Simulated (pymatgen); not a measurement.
# Simulated X-ray powder pattern of K₂S

K₂S in the cubic space group Fm3̄m, with a = 7.391 Å. This is a computed pattern, not a measured one: kinematic X-ray intensities for X-rays of 0.7887 Å from 0° to 45°, with the atoms at rest and neutral spherical atoms. Lines under 0.5 % of the strongest are left out.

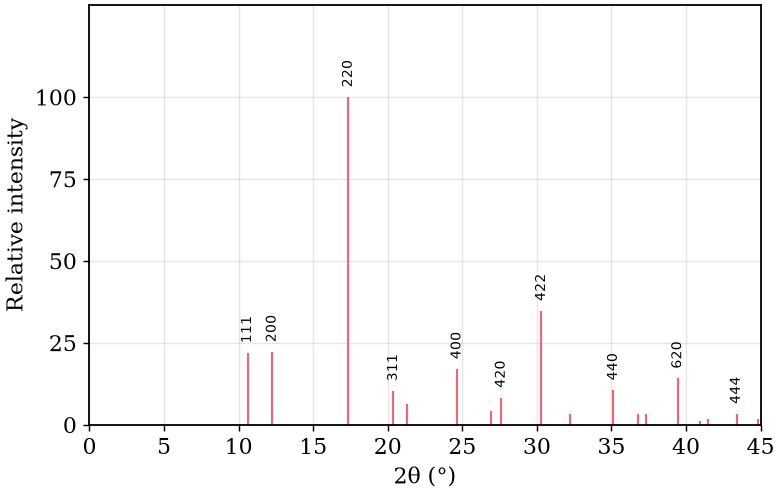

(220) dominates at 2θ = 17.36° (d = 2.613 Å). The next strongest, (422) at 30.30°, reaches 35 % of it. In a cubic cell a = d√(h² + k² + l²); (311) at 20.39° has d = 2.2285 Å and so gives a = 2.2285 × √11 = 7.391 Å. Mixed indices such as (100) or (110) don't occur, because the cell is face-centred.

The nine strongest lines:

| 2θ (°) | d (Å) | hkl | planes | relative intensity |
| --- | --- | --- | --- | --- |
| 10.61 | 4.267 | 111 | 8 | 22 |
| 12.25 | 3.696 | 200 | 6 | 22 |
| 17.36 | 2.613 | 220 | 12 | 100 |
| 20.39 | 2.228 | 311 | 24 | 10 |
| 24.65 | 1.848 | 400 | 6 | 17 |
| 27.61 | 1.653 | 420 | 24 | 8 |
| 30.30 | 1.509 | 422 | 24 | 35 |
| 35.13 | 1.307 | 440 | 12 | 11 |
| 39.44 | 1.169 | 620 | 24 | 14 |

The run (pymatgen, X-ray powder pattern, K2S) took 3.1 s on 1 thread of Arm Neoverse N1, shared host.
